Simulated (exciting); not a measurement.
Two BSE runs for the Lu L₃ edge of LuBrO, space group P4/nmm. Run A: exciting, all-electron LAPW+lo, LDA, exchange and screened direct term (singlet BSE), 3×3×2 shifted k points, 50 conduction bands, |G+q| up to 3 bohr⁻¹ (2 in the exchange term), full RPA screening with nempty = 83, Lorentzian half width 2.34 eV. Run B differs in one setting: k mesh, kernel cutoff, basis, band set, screening or width.

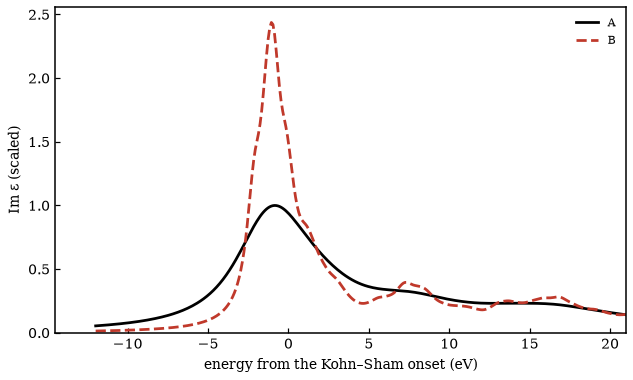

Energy from the Kohn–Sham onset, core level to the lowest empty state found on the meshes used; one zero for both, scaled to A's maximum.

Q: Which is the likeliest?

The half width (eV) from 2.34 to 0.58. The spectrum differs from run A by 66 % r.m.s. The highest maximum lies at -1.1 eV (2.44), against -0.9 eV (1.00). Only the width of each line changes; the area stays. A table step wider than the lines misses their tops. Other settings could leave a like mark; this is the change that was made.

Measured cost of this study's runs, whether or not they are used above (exciting, LDA, LAPW, LuBrO, 6 atoms), on shared hosts:

| run | k-mesh | empty bands | hardware | runs | wall time |
| --- | --- | --- | --- | --- | --- |
| SCF | 4×4×2 | – | 2 MPI ranks of Arm Neoverse V1 | 2 | 3.5 to 3.8 min each |
| core-level BSE | 3×3×2 | 50 | 2 MPI ranks of Arm Neoverse V1 | 1 | 28 min |
| core-level BSE, from stored matrix elements | 3×3×2 | 50 | 2 threads of Arm Neoverse V1 | 1 | 46 s |

Each time is that of one step. Some steps read the files of earlier runs, which need not all be listed here.

[Hosts, paths, dates, database ids (printed as entryN), source tags and the programs' standing remarks are cut or masked in the printed files.]
